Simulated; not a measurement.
**C2H8GaNO2: one molecule under many settings**

Aim: run C2H8GaNO2 under a spread of inputs, and see what each costs and gives.

Method: the settings change from run to run; program: unnamed code, Gaussian basis.

**1. The geometry**

The geometry comes from an earlier relaxation with PBE0-D4 in a triple-zeta def2 set; it is a stationary point, not always the lowest conformer.

SMILES `C[N](C)[Ga]([OH])[OH]`, 14 atoms, charge 0, spin multiplicity 1.

Atoms are counted from 1 here; the program's logs count them from 0.

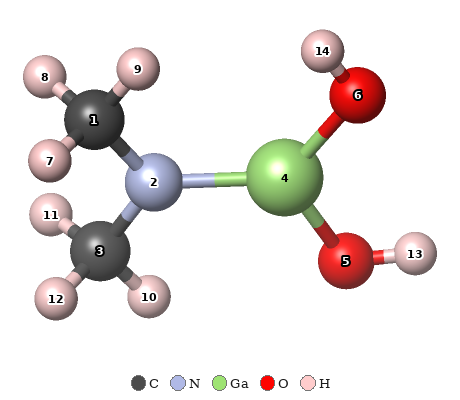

The geometry (carbon dark grey, nitrogen light blue, gallium green, oxygen red, hydrogen pink); atoms are numbered from 1 in the order of the file.

As a file:

```xyz
14
charge 0, multiplicity 1
C    -0.6079   -1.2917    0.8693
N     0.1872   -0.2996    0.1991
C     1.6080   -0.5075    0.3247
Ga   -0.4934    1.0942   -0.7269
O     0.6481    2.2240   -1.4929
O    -2.2309    1.4402   -0.9427
H    -0.4008   -1.3176    1.9493
H    -0.4147   -2.3010    0.4770
H    -1.6755   -1.0924    0.7462
H     2.1608    0.2725   -0.2018
H     1.9112   -1.4778   -0.0950
H     1.9251   -0.4935    1.3777
H     0.2066    2.9337   -1.9637
H    -2.8236    0.8164   -0.5203
```

**2. CAM-B3LYP/aug-cc-pVDZ**

This run has charge -1, multiplicity 2, atoms shaken by 0.15 Å, density fitting with def2-universal-jkfit, a point charge of -1.00 e beside it, D3(BJ) with three-body dispersion, the search for lower states set to off.

Input file in.yaml:

```yaml
crystal:
  periodic: [false, false, false]
  atoms:
    - {symbol: C, position_ang: [-0.516979, -1.217853, 0.686802]}
    - {symbol: N, position_ang: [0.031987, -0.400783, 0.086060]}
    - {symbol: C, position_ang: [1.713347, -0.451963, 0.416717]}
    - {symbol: Ga, position_ang: [-0.503455, 1.087767, -0.523709]}
    - {symbol: O, position_ang: [0.792496, 2.020223, -1.524291]}
    - {symbol: O, position_ang: [-2.156616, 1.401259, -0.891004]}
    - {symbol: H, position_ang: [-0.231972, -1.454406, 1.710425]}
    - {symbol: H, position_ang: [-0.415822, -2.330505, 0.591854]}
    - {symbol: H, position_ang: [-1.665653, -0.789207, 1.109415]}
    - {symbol: H, position_ang: [2.212122, 0.324613, -0.087424]}
    - {symbol: H, position_ang: [1.993302, -1.497989, -0.153858]}
    - {symbol: H, position_ang: [1.986662, -0.404266, 1.252879]}
    - {symbol: H, position_ang: [0.324927, 3.175541, -2.242292]}
    - {symbol: H, position_ang: [-2.888550, 1.046980, -0.391969]}
basis:
  gaussian: {orbitals: aug-cc-pVDZ, fitting: {mean_field: def2-universal-jkfit}, point_charges: [{charge: -1.00, position_ang: [6.657, 0.503, 0.300]}]}
total_charge: -1
magnetization: {spin_polarized: true, initial_magnetization: 1}
hamiltonian: {xc: {name: CAM-B3LYP}, dispersion: d3bjatm}
scf: {lower_state_search: off}
output: {forces: true}
```

Launch:

```sh
dft run in.yaml --threads 4 --pin off --events-out ev --progress --plain --max-ram 11315MiB
```

The log of the run:

```text
Functional definition: CAM-B3LYP
  name "CAM-B3LYP"
  cite "Yanai, Tew & Handy, Chem. Phys. Lett. 393, 51 (2004) doi:10.1016/j.cplett.2004.06.011"
  cite "Iikura, Tsuneda, Yanai & Hirao, J. Chem. Phys. 115, 3540 (2001) doi:10.1063/1.1383587"
  cite "Becke, Phys. Rev. A 38, 3098 (1988) doi:10.1103/PhysRevA.38.3098"
  cite "Lee, Yang & Parr, Phys. Rev. B 37, 785 (1988) doi:10.1103/PhysRevB.37.785"
  cite "Vosko, Wilk & Nusair, Can. J. Phys. 58, 1200 (1980) doi:10.1139/p80-159"
  parameter alpha = 0.19
  parameter beta = 0.46
  parameter omega = 0.33/bohr
  parameter ac = 0.81
  # Exact exchange under (alpha + beta erf(omega r))/r, Becke's under what is left of 1/r.
  exchange = (1 - alpha - beta)*b88_x + beta*b88_x_sr(omega) + alpha*exact_x + beta*exact_x_lr(omega)
  correlation = (1 - ac)*vwn5_c + ac*lyp_c
these checks for a lower state are left out or cut short: stability, starts, cluster_reference, orbital_swaps, neighbouring_geometries, increment
791 factors; integrals over basis functions are off by at most 4.6e-1 eV
791 factors; integrals over basis functions are off by at most 6.2e-3 eV
mean field evaluation 1: about -60147.0421 eV, gradient 5.1e1 eV
mean field evaluation 2: about -60097.2455 eV, gradient 1.1e2 eV
mean field evaluation 4: about -60157.8182 eV, gradient 6.1e0 eV
mean field evaluation 8: about -60158.1889 eV, gradient 5.1e-1 eV
mean field evaluation 16: about -60158.2001 eV, gradient 1.3e-2 eV
mean field evaluation 32: about -60158.2002 eV, gradient 2.3e-5 eV
mean field -60158.20015278 eV, -2210.7730789222 hartree, gradient 4.5e-6 eV, S^2 0.754073; 0 other end points of the search recorded, 0 dependent functions left out
the calculation of the forces begins
reference -60158.20034571 eV, -2210.7730860121 hartree; 38, 37 occupied and 185, 186 virtual orbitals, 791 factors
Total energy: -60158.43603829 eV, -2210.7817475548 hartree
Atom 0 at    -0.516979    -1.217853     0.686802 Å, force   -12.286695   -12.971669    13.024181 eV/Å
Atom 1 at     0.031987    -0.400783     0.086060 Å, force    15.227877    10.144823    -7.505623 eV/Å
Atom 2 at     1.713347    -0.451963     0.416717 Å, force    -6.386281    -4.003577   -15.966491 eV/Å
Atom 3 at    -0.503455     1.087767    -0.523709 Å, force     2.058845     4.745360    -2.874994 eV/Å
Atom 4 at     0.792496     2.020223    -1.524291 Å, force    -2.122704     2.864873    -1.283975 eV/Å
Atom 5 at    -2.156616     1.401259    -0.891004 Å, force    -2.333002     0.693094    -0.722063 eV/Å
Atom 6 at    -0.231972    -1.454406     1.710425 Å, force     0.898773     1.038956     2.077510 eV/Å
Atom 7 at    -0.415822    -2.330505     0.591854 Å, force    -0.997571    -0.559660    -2.203618 eV/Å
Atom 8 at    -1.665653    -0.789207     1.109415 Å, force     1.782964    -1.909762    -1.513608 eV/Å
Atom 9 at     2.212122     0.324613    -0.087424 Å, force     0.363885     1.246901    -1.365245 eV/Å
Atom 10 at     1.993302    -1.497989    -0.153858 Å, force    -0.391720     2.494951     1.711741 eV/Å
Atom 11 at     1.986662    -0.404266     1.252879 Å, force     3.088842     0.170113    13.892962 eV/Å
Atom 12 at     0.324927     3.175541    -2.242292 Å, force     1.130515    -3.630873     2.331871 eV/Å
Atom 13 at    -2.888550     1.046980    -0.391969 Å, force    -0.192829    -0.261621     0.330007 eV/Å
Dipole moment:     0.972745    -1.577873     1.015854 e Å
Checks for a lower state left out: stability, starts, cluster_reference, orbital_swaps, neighbouring_geometries, increment
```

Run time: 12 s. Hardware: 4 threads of Arm Neoverse V1, shared host; peak memory 0.86 GiB.

Largest force 22.110 eV/Å, ⟨S²⟩ 0.754.

**3. B2PLYP/STO-3G**

Input file in.yaml:

```yaml
crystal:
  periodic: [false, false, false]
  atoms:
    - {symbol: C, position_ang: [-0.607927, -1.291690, 0.869289]}
    - {symbol: N, position_ang: [0.187167, -0.299581, 0.199137]}
    - {symbol: C, position_ang: [1.608009, -0.507478, 0.324697]}
    - {symbol: Ga, position_ang: [-0.493429, 1.094177, -0.726854]}
    - {symbol: O, position_ang: [0.648103, 2.223977, -1.492877]}
    - {symbol: O, position_ang: [-2.230939, 1.440237, -0.942663]}
    - {symbol: H, position_ang: [-0.400839, -1.317574, 1.949317]}
    - {symbol: H, position_ang: [-0.414672, -2.301032, 0.476977]}
    - {symbol: H, position_ang: [-1.675497, -1.092382, 0.746184]}
    - {symbol: H, position_ang: [2.160751, 0.272484, -0.201807]}
    - {symbol: H, position_ang: [1.911178, -1.477754, -0.095027]}
    - {symbol: H, position_ang: [1.925083, -0.493476, 1.377681]}
    - {symbol: H, position_ang: [0.206632, 2.933707, -1.963696]}
    - {symbol: H, position_ang: [-2.823621, 0.816383, -0.520347]}
basis:
  gaussian: {orbitals: STO-3G}
hamiltonian: {xc: {name: B2PLYP}}
```

Same command.

The log of the run:

```text
Functional definition: B2PLYP
  name "B2PLYP"
  cite "Grimme, J. Chem. Phys. 124, 034108 (2006) doi:10.1063/1.2148954"
  cite "Becke, Phys. Rev. A 38, 3098 (1988) doi:10.1103/PhysRevA.38.3098"
  cite "Lee, Yang & Parr, Phys. Rev. B 37, 785 (1988) doi:10.1103/PhysRevB.37.785"
  parameter a = 0.53
  parameter c = 0.27
  exchange = (1 - a)*b88_x + a*exact_x
  correlation = (1 - c)*lyp_c + c*(mp2_os + mp2_ss)
655 factors; integrals over basis functions are off by at most 6.8e-5 eV
mean field evaluation 1: about -59247.8082 eV, gradient 2.4e2 eV
mean field evaluation 2: about -59248.0254 eV, gradient 2.4e2 eV
mean field evaluation 4: about -59413.9812 eV, gradient 5.4e1 eV
mean field evaluation 8: about -59425.2661 eV, gradient 8.1e-1 eV
mean field evaluation 16: about -59425.2749 eV, gradient 1.0e-3 eV
mean field evaluation 32: about -59367.3738 eV, gradient 1.2e2 eV
mean field evaluation 64: about -59386.2407 eV, gradient 5.9e1 eV
mean field -59425.27489890 eV, -2183.8385726364 hartree, gradient 4.6e-6 eV, S^2 0.000000; 2 other end points of the search recorded, 0 dependent functions left out
14 core orbitals not correlated: weight in the atoms' cores, before any rotation towards them, 1.000 or more for the frozen orbitals, at most 0.000 for the correlated occupied ones
reference -59425.27503991 eV, -2183.8385778186 hartree; 23, 23 occupied and 14, 14 virtual orbitals, 655 factors
second order -11.80296531 eV of doubles, -0.00000000 eV of singles
Total energy: -59428.46184054 eV, -2183.9556905818 hartree
```

Run time: 2.9 s. Hardware: 4 threads of Arm Neoverse V1, shared host.

**4. B2PLYP/def2-TZVPD**

Options: multiplicity 3, a grid of angular degree 47.

in.yaml, as its differences from that of step 3:

```diff
@@ -18,3 +18,5 @@
 basis:
-  gaussian: {orbitals: STO-3G}
+  gaussian: {orbitals: def2-TZVPD, final_grid: {core_spheres: 20, valence_spheres: 16, degree: 47}}
+magnetization: {spin_polarized: true, initial_magnetization: 2}
 hamiltonian: {xc: {name: B2PLYP}}
+output: {forces: true}
```

Same command.

The log of the run:

```text
Functional definition: B2PLYP
  name "B2PLYP"
  cite "Grimme, J. Chem. Phys. 124, 034108 (2006) doi:10.1063/1.2148954"
  cite "Becke, Phys. Rev. A 38, 3098 (1988) doi:10.1103/PhysRevA.38.3098"
  cite "Lee, Yang & Parr, Phys. Rev. B 37, 785 (1988) doi:10.1103/PhysRevB.37.785"
  parameter a = 0.53
  parameter c = 0.27
  exchange = (1 - a)*b88_x + a*exact_x
  correlation = (1 - c)*lyp_c + c*(mp2_os + mp2_ss)
2157 factors; integrals over basis functions are off by at most 9.5e-4 eV
mean field evaluation 1: about -60128.2882 eV, gradient 5.7e1 eV
mean field evaluation 2: about -60128.3678 eV, gradient 5.7e1 eV
mean field evaluation 4: about -60139.8949 eV, gradient 1.0e1 eV
mean field evaluation 8: about -60140.4215 eV, gradient 4.6e-1 eV
mean field evaluation 16: about -60140.4257 eV, gradient 3.9e-3 eV
mean field evaluation 32: about -60140.4251 eV, gradient 6.4e-2 eV
mean field evaluation 64: about -60120.1705 eV, gradient 4.4e1 eV
mean field -60140.42566206 eV, -2210.1198784360 hartree, gradient 8.9e-6 eV, S^2 2.009641; 4 other end points of the search recorded, 0 dependent functions left out
14 core orbitals not correlated: weight in the atoms' cores, before any rotation towards them, 1.000 or more for the frozen orbitals, at most 0.000 for the correlated occupied ones
reference -60140.42586499 eV, -2210.1198858937 hartree; 24, 22 occupied and 279, 281 virtual orbitals, 2157 factors
second order -41.42999252 eV of doubles, -0.00000000 eV of singles
the calculation of the forces begins
Total energy: -60151.61196297 eV, -2210.5309674122 hartree
Atom 0 at    -0.607927    -1.291690     0.869289 Å, force    -0.725535    -0.420875     0.288956 eV/Å
Atom 1 at     0.187167    -0.299581     0.199137 Å, force     2.099218    -3.783781     2.509244 eV/Å
Atom 2 at     1.608009    -0.507478     0.324697 Å, force     0.836583     0.160846    -0.114888 eV/Å
Atom 3 at    -0.493429     1.094177    -0.726854 Å, force    -1.912166     3.061847    -2.029609 eV/Å
Atom 4 at     0.648103     2.223977    -1.492877 Å, force     1.020277    -0.058593     0.029957 eV/Å
Atom 5 at    -2.230939     1.440237    -0.942663 Å, force    -0.467587     0.451448    -0.297789 eV/Å
Atom 6 at    -0.400839    -1.317574     1.949317 Å, force     0.208168     0.111401    -0.219259 eV/Å
Atom 7 at    -0.414672    -2.301032     0.476977 Å, force     0.210015     0.243534    -0.021836 eV/Å
Atom 8 at    -1.675497    -1.092382     0.746184 Å, force     0.088351     0.173904    -0.117052 eV/Å
Atom 9 at     2.160751     0.272484    -0.201807 Å, force    -0.181950     0.069952    -0.044988 eV/Å
Atom 10 at     1.911178    -1.477754    -0.095027 Å, force    -0.258897     0.071565     0.117443 eV/Å
Atom 11 at     1.925083    -0.493476     1.377681 Å, force    -0.261028    -0.078907    -0.107514 eV/Å
Atom 12 at     0.206632     2.933707    -1.963696 Å, force    -0.226853     0.337760    -0.223927 eV/Å
Atom 13 at    -2.823621     0.816383    -0.520347 Å, force    -0.428596    -0.340101     0.231262 eV/Å
Dipole moment:     0.549626    -1.222322     0.812117 e Å
```

Wall time 2.8 min (4 threads of Arm Neoverse V1, shared host); peak memory 2.1 GiB.

Largest force 5.002 eV/Å, dipole 7.53 D, ⟨S²⟩ 2.010.

**5. B3LYP/cc-pVTZ**

This run has charge +1, multiplicity 2, high accuracy.

in.yaml, as its differences from that of step 4:

```diff
@@ -18,5 +18,7 @@
 basis:
-  gaussian: {orbitals: def2-TZVPD, final_grid: {core_spheres: 20, valence_spheres: 16, degree: 47}}
-magnetization: {spin_polarized: true, initial_magnetization: 2}
-hamiltonian: {xc: {name: B2PLYP}}
+  gaussian: {orbitals: cc-pVTZ}
+total_charge: 1
+magnetization: {spin_polarized: true, initial_magnetization: 1}
+hamiltonian: {xc: {name: B3LYP}}
+accuracy: high
 output: {forces: true}
```

Same command.

The log of the run:

```text
Functional definition: B3LYP
  name "B3LYP"
  cite "Stephens, Devlin, Chabalowski & Frisch, J. Phys. Chem. 98, 11623 (1994) doi:10.1021/j100096a001"
  cite "Becke, Phys. Rev. A 38, 3098 (1988) doi:10.1103/PhysRevA.38.3098"
  cite "Lee, Yang & Parr, Phys. Rev. B 37, 785 (1988) doi:10.1103/PhysRevB.37.785"
  cite "Vosko, Wilk & Nusair, Can. J. Phys. 58, 1200 (1980) doi:10.1139/p80-159"
  parameter a0 = 0.2
  parameter ax = 0.72
  parameter ac = 0.81
  exchange = (1 - a0 - ax)*slater_x + ax*b88_x + a0*exact_x
  correlation = (1 - ac)*vwn_rpa_c + ac*lyp_c
5548 factors; integrals over basis functions are off by at most 6.2e-8 eV
mean field evaluation 1: about -60138.6982 eV, gradient 8.8e1 eV
mean field evaluation 2: about -60056.2477 eV, gradient 1.6e2 eV
mean field evaluation 4: about -60164.8077 eV, gradient 1.3e1 eV
mean field evaluation 8: about -60165.6093 eV, gradient 1.4e0 eV
mean field evaluation 16: about -60165.6183 eV, gradient 2.5e-3 eV
mean field evaluation 32: about -60165.6183 eV, gradient 7.4e-8 eV
mean field -60165.61831855 eV, -2211.0456914860 hartree, gradient 7.4e-8 eV, S^2 0.755157; 0 other end points of the search recorded, 0 dependent functions left out
the calculation of the forces begins
reference -60165.61836800 eV, -2211.0456933030 hartree; 37, 36 occupied and 268, 269 virtual orbitals, 5548 factors
Total energy: -60165.61836800 eV, -2211.0456933030 hartree
Atom 0 at    -0.607927    -1.291690     0.869289 Å, force    -1.076220    -0.129308     0.097328 eV/Å
Atom 1 at     0.187167    -0.299581     0.199137 Å, force     1.419680    -2.534135     1.679610 eV/Å
Atom 2 at     1.608009    -0.507478     0.324697 Å, force     0.768898     0.567756    -0.386306 eV/Å
Atom 3 at    -0.493429     1.094177    -0.726854 Å, force    -1.454764     3.029349    -2.012449 eV/Å
Atom 4 at     0.648103     2.223977    -1.492877 Å, force     0.085683    -0.818349     0.546676 eV/Å
Atom 5 at    -2.230939     1.440237    -0.942663 Å, force     0.694311    -0.376342     0.245365 eV/Å
Atom 6 at    -0.400839    -1.317574     1.949317 Å, force     0.223394     0.053868    -0.162066 eV/Å
Atom 7 at    -0.414672    -2.301032     0.476977 Å, force     0.225038     0.168447     0.009285 eV/Å
Atom 8 at    -1.675497    -1.092382     0.746184 Å, force     0.167556     0.014648    -0.011319 eV/Å
Atom 9 at     2.160751     0.272484    -0.201807 Å, force    -0.094003    -0.045783     0.031604 eV/Å
Atom 10 at     1.911178    -1.477754    -0.095027 Å, force    -0.233553    -0.011992     0.125191 eV/Å
Atom 11 at     1.925083    -0.493476     1.377681 Å, force    -0.235079    -0.118167    -0.033613 eV/Å
Atom 12 at     0.206632     2.933707    -1.963696 Å, force    -0.098141     0.232153    -0.154411 eV/Å
Atom 13 at    -2.823621     0.816383    -0.520347 Å, force    -0.392800    -0.032144     0.025105 eV/Å
Dipole moment:     0.251010    -1.115434     0.743373 e Å
```

Wall time 68 s (4 threads of Arm Neoverse V1, shared host); peak memory 3.5 GiB.

Largest force 3.917 eV/Å, ⟨S²⟩ 0.755.

**6. r2SCANh/def2-SVP**

Options: charge +1, multiplicity 2, atoms shaken by 0.03 Å, finite nuclei, high accuracy.

Input file in.yaml:

```yaml
crystal:
  periodic: [false, false, false]
  atoms:
    - {symbol: C, position_ang: [-0.585875, -1.290652, 0.820920]}
    - {symbol: N, position_ang: [0.195719, -0.310559, 0.216321]}
    - {symbol: C, position_ang: [1.591016, -0.531671, 0.314519]}
    - {symbol: Ga, position_ang: [-0.477532, 1.107252, -0.740820]}
    - {symbol: O, position_ang: [0.682974, 2.229888, -1.456617]}
    - {symbol: O, position_ang: [-2.186591, 1.469484, -0.972449]}
    - {symbol: H, position_ang: [-0.380747, -1.278902, 1.931108]}
    - {symbol: H, position_ang: [-0.420864, -2.358818, 0.430252]}
    - {symbol: H, position_ang: [-1.645504, -1.077470, 0.727725]}
    - {symbol: H, position_ang: [2.119231, 0.338173, -0.236690]}
    - {symbol: H, position_ang: [1.864348, -1.465002, -0.067559]}
    - {symbol: H, position_ang: [1.908566, -0.446972, 1.349891]}
    - {symbol: H, position_ang: [0.238577, 2.922506, -1.960243]}
    - {symbol: H, position_ang: [-2.864571, 0.821315, -0.499570]}
basis:
  gaussian: {orbitals: def2-SVP, nuclear_model: gaussian}
total_charge: 1
magnetization: {spin_polarized: true, initial_magnetization: 1}
hamiltonian: {xc: {name: r2SCANh}}
accuracy: high
```

The command is unchanged.

The log of the run:

```text
Functional definition: r2SCANh
  name "r2SCANh"
  cite "Bursch, Neugebauer, Ehlert & Grimme, J. Chem. Phys. 156, 134105 (2022) doi:10.1063/5.0086040"
  cite "Furness, Kaplan, Ning, Perdew & Sun, J. Phys. Chem. Lett. 11, 8208 (2020) doi:10.1021/acs.jpclett.0c02405"
  cite "Furness, Kaplan, Ning, Perdew & Sun, J. Phys. Chem. Lett. 11, 9248 (2020) doi:10.1021/acs.jpclett.0c03077"
  parent r2scan
  parameter a = 0.1
  parameter k0 = 0.174
  parameter k1 = 0.065
  parameter a1 = 4.9479
  exchange = (1 - a)*r2scan_x(k0 = k0, k1 = k1, a1 = a1) + a*exact_x
  correlation = r2scan_c
3347 factors; integrals over basis functions are off by at most 1.1e-8 eV
mean field evaluation 1: about -60119.7523 eV, gradient 7.5e1 eV
mean field evaluation 2: about -60049.2469 eV, gradient 1.4e2 eV
mean field evaluation 4: about -60141.3434 eV, gradient 9.1e0 eV
mean field evaluation 8: about -60141.7374 eV, gradient 2.7e-1 eV
mean field evaluation 16: about -60141.8542 eV, gradient 6.7e-4 eV
mean field evaluation 32: about -60141.8542 eV, gradient 3.4e-8 eV
mean field -60141.85416260 eV, -2210.1723748627 hartree, gradient 3.4e-8 eV, S^2 0.757514; 0 other end points of the search recorded, 0 dependent functions left out
reference -60141.85416577 eV, -2210.1723749792 hartree; 37, 36 occupied and 105, 106 virtual orbitals, 3347 factors
Total energy: -60141.85416577 eV, -2210.1723749792 hartree
```

Wall time 26 s (4 threads of Arm Neoverse V1, shared host); peak memory 1.4 GiB.

⟨S²⟩ 0.758.

(Part 1 of 2 ends here.)
